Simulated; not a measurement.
# Band structure of TiSi₂

Zhiqinite (TiSi₂) (space group Fddd, No. 70), with a = 4.773 Å, b = 8.236 Å and c = 8.523 Å. These bands were calculated with the RPBE functional (a plane-wave cutoff of 420 eV and 10 × 10 × 10 k-points). Dots are the computed points. Zero is the Fermi level.

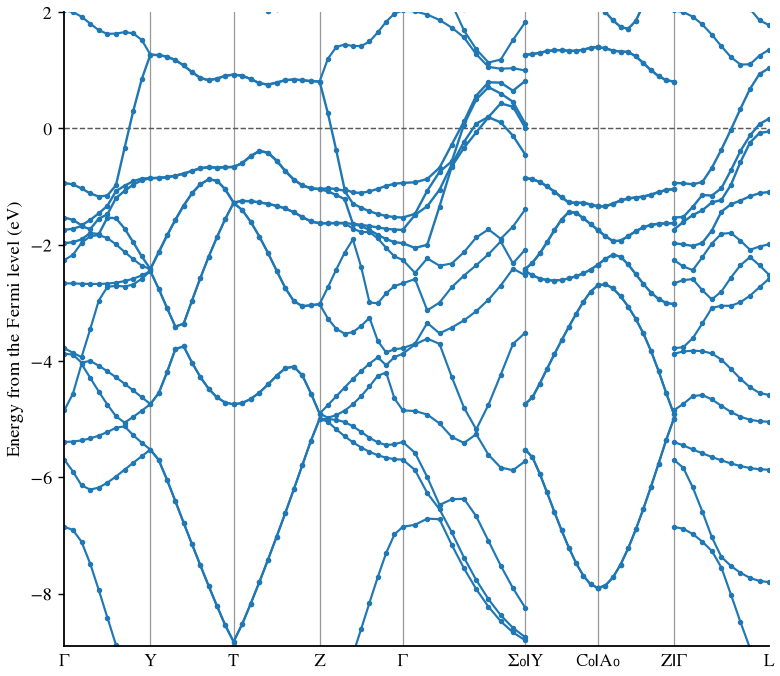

Four bands cross the Fermi level on these lines, so there is no gap. The lowest of them runs from −2.42 eV at Y to 0.19 eV between Σ₀ and Γ (about 30 % of the way from Σ₀). Another, higher up, runs from −1.75 eV at Γ to 0.43 eV between Σ₀ and Γ (about 20 % of the way from Σ₀).

Run time: 47 s on 2 threads of Arm Neoverse V2, shared host (SCF, bands and DOS, RPBE, TiSi2, 6 atoms, k-mesh 10×10×10, cutoff 420 eV, dense mesh 16×16×16).
